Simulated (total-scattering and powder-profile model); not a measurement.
# Na₃Cl: the same G(r) from short and from long data

Na₃Cl (space group P4/mmm, No. 123), a = 3.486 Å and c = 9.487 Å (computed by DFT). G(r) was computed from the structure for X-rays, with the data cut at Q = 8, 16 and 22 Å⁻¹.

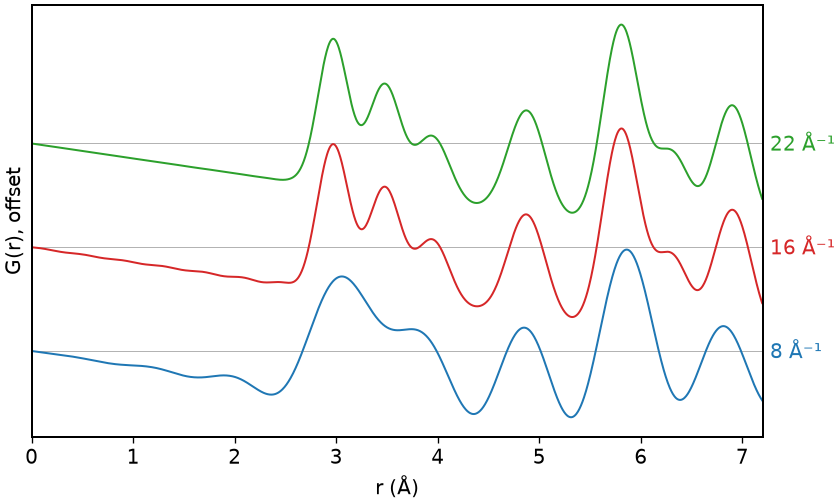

Two distances can be told apart only if they differ by about π/Q_max, which is 0.39 Å at 8 Å⁻¹ and 0.14 Å at 22 Å⁻¹. Thermal motion sets another limit: the pairs at the first distance alone give a peak about 0.35 Å wide, however far the data go. The cut also leaves ripples around every peak, with a period of about 2π/Q_max, 0.79 Å in the lowest curve. They are no distances, though they look like small peaks. Whether Na₃Cl takes this structure at room conditions isn't tested here.
